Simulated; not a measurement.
**Run report: HCl, geometry relaxation**

- system: HCl
- method: RKS PBE0-D4/def2-TZVP

Figures and captions count atoms from 1; the log counts them from 0 in places.

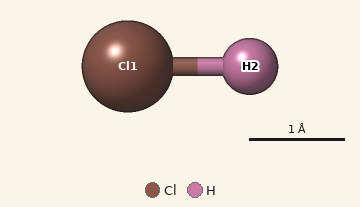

Figure 1. The input geometry (ball-and-stick view, seen on its broad side; atoms are numbered from 1 in the order of the input).

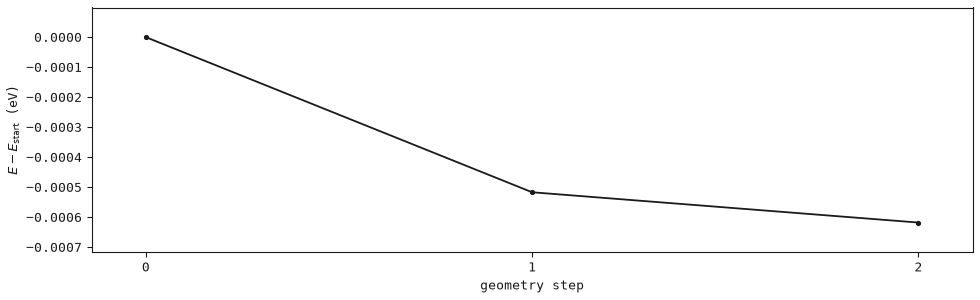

Figure 2. Progress of the relaxation, step by step (the first geometry is step 0 here and step 1 in the log). Over 2 geometry steps the energy falls by 0.001 eV. Largest force component: 0.16 eV/Å at the start, 0.00068 eV/Å at the end. No atom moves by more than 0.005 Å after the best rigid fit. Among the contacts that change: Cl1–H2 1.285 → 1.279 Å. (Atoms are counted from 1 in the order of the input.)

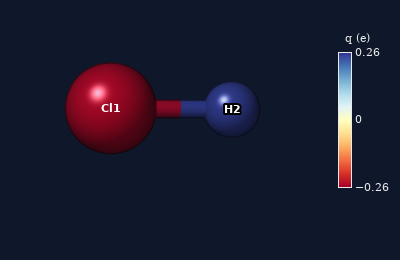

Figure 3. Mulliken charges, as the colour of each atom (ball-and-stick view, seen on its broad side; atoms are numbered from 1 in the order of the input; Mulliken charges depend strongly on the basis). By element: Cl −0.25 and H +0.25 e.

The input that produced these results follows, with the program's output.

**The input**
```yaml
crystal:
  periodic: [false, false, false]
  atoms:
    - {symbol: Cl, position_ang: [0.266250, 0.228402, -2.508730]}
    - {symbol: H, position_ang: [-0.262290, -0.286157, -1.456439]}
basis:
  gaussian: {orbitals: def2-TZVP}
hamiltonian: {xc: pbe0, dispersion: d4}
relax: {f_tol: 0.005, max_steps: 200}
```

Launched with:
```bash
dft run in.yaml --threads 4 --pin off --events-out ev --progress --plain --max-ram 9574MiB
```

**The program's output**
```
Functional definition: PBE0
  name "PBE0"
  cite "Adamo & Barone, J. Chem. Phys. 110, 6158 (1999) doi:10.1063/1.478522"
  cite "Perdew, Burke & Ernzerhof, Phys. Rev. Lett. 77, 3865 (1996) doi:10.1103/PhysRevLett.77.3865"
  parent pbe
  parameter a = 0.25
  parameter kappa = 0.804
  parameter beta = 0.06672455060314922
  exchange = (1 - a)*pbe_x(kappa = kappa, mu = beta*pi^2/3) + a*exact_x
  correlation = pbe_c(beta = beta)
312 factors; their error is unknown
mean field evaluation 1: about -12535.0590 eV, gradient 9.4e0 eV
mean field evaluation 2: about -12535.1395 eV, gradient 8.7e0 eV
mean field evaluation 4: about -12535.2772 eV, gradient 2.2e-1 eV
mean field evaluation 8: about -12535.3158 eV, gradient 5.7e-4 eV
mean field -12535.31583527 eV, -460.6643602040 hartree, gradient 4.2e-5 eV, S^2 0.000000; 0 other end points of the search recorded, 0 dependent functions left out
the calculation of the forces begins
reference -12535.31585065 eV, -460.6643607690 hartree; 9, 9 occupied and 34, 34 virtual orbitals, 312 factors
relax step   1: F+E_penalty+E_count = -12535.32041809 eV  Δ(F+E_penalty+E_count) = +0.000e0 eV  max|allowed force component| = 1.620e-1 eV/Å  Δτ_max = 0.0000 Å  (21 SCF iters, accepted)
these checks for a lower state are left out or cut short: starts, cluster_reference, orbital_swaps, neighbouring_geometries, increment
312 factors; their error is unknown
mean field evaluation 16: about -12535.3164 eV, gradient 9.5e-6 eV
mean field -12535.31635492 eV, -460.6643793009 hartree, gradient 9.9e-6 eV, S^2 0.000000; 0 other end points of the search recorded, 0 dependent functions left out
the calculation of the forces begins
reference -12535.31637028 eV, -460.6643798652 hartree; 9, 9 occupied and 34, 34 virtual orbitals, 312 factors
relax step   2: F+E_penalty+E_count = -12535.32093482 eV  Δ(F+E_penalty+E_count) = -5.167e-4 eV  max|allowed force component| = 6.608e-2 eV/Å  Δτ_max = 0.0019 Å  (25 SCF iters, accepted)
these checks for a lower state are left out or cut short: starts, cluster_reference, orbital_swaps, neighbouring_geometries, increment
312 factors; their error is unknown
mean field -12535.31645842 eV, -460.6643831041 hartree, gradient 1.0e-5 eV, S^2 0.000000; 0 other end points of the search recorded, 0 dependent functions left out
the calculation of the forces begins
reference -12535.31647376 eV, -460.6643836680 hartree; 9, 9 occupied and 34, 34 virtual orbitals, 312 factors
relax step   3: F+E_penalty+E_count = -12535.32103630 eV  Δ(F+E_penalty+E_count) = -1.015e-4 eV  max|allowed force component| = 6.750e-4 eV/Å  Δτ_max = 0.0013 Å  (25 SCF iters, accepted)
312 factors; their error is unknown
mean field evaluation 32: about -12535.1427 eV, gradient 8.7e0 eV
mean field -12535.31645842 eV, -460.6643831041 hartree, gradient 1.0e-5 eV, S^2 0.000000; 1 other end points of the search recorded, 0 dependent functions left out
the calculation of the forces begins
reference -12535.31647376 eV, -460.6643836680 hartree; 9, 9 occupied and 34, 34 virtual orbitals, 312 factors
Total energy: -12535.32105165 eV, -460.6645519023 hartree
Atom 0 at     0.264967     0.227153    -2.506175 Å, force     0.000339     0.000330    -0.000675 eV/Å
Atom 1 at    -0.261007    -0.284908    -1.458994 Å, force    -0.000339    -0.000330     0.000675 eV/Å
Dipole moment:    -0.108008    -0.105151     0.215038 e Å
```

**Trajectory as extended XYZ (Å, eV, eV/Å), 3 frames, from step=1 to step=3**
```
2
Properties=species:S:1:pos:R:3:forces:R:3 step=1 energy=-12535.32042
Cl    0.2662    0.2284   -2.5087   -0.0814  -0.0792   0.1620
H    -0.2623   -0.2862   -1.4564    0.0814   0.0792  -0.1620
2
Properties=species:S:1:pos:R:3:forces:R:3 step=2 energy=-12535.32093
Cl    0.2655    0.2277   -2.5072   -0.0332  -0.0323   0.0661
H    -0.2615   -0.2854   -1.4580    0.0332   0.0323  -0.0661
2
Properties=species:S:1:pos:R:3:forces:R:3 step=3 energy=-12535.32104
Cl    0.2650    0.2272   -2.5062    0.0003   0.0003  -0.0007
H    -0.2610   -0.2849   -1.4590   -0.0003  -0.0003   0.0007
```

**Results in brief**

| quantity | value |
| --- | --- |
| outcome | converged |
| total energy | −12535.3211 eV |
| mean-field energy | −12535.3165 eV |
| dispersion energy | −0.0046 eV |
| SCF solution under orbital rotations | stable |
| largest force (length of the vector) at the end | 0.001 eV/Å |
| dipole moment | 1.26 D |
| hardware | 4 threads of Intel Xeon, 31 GiB of memory available, shared host |
| peak memory | 0.43 GiB |

Cost: the PBE0-D4/def2-TZVP relaxation behind this (2 atoms in its input) needed 0.35 s on 4 threads of Intel Xeon 6975P-C. The machine was shared, and the program was a development build.
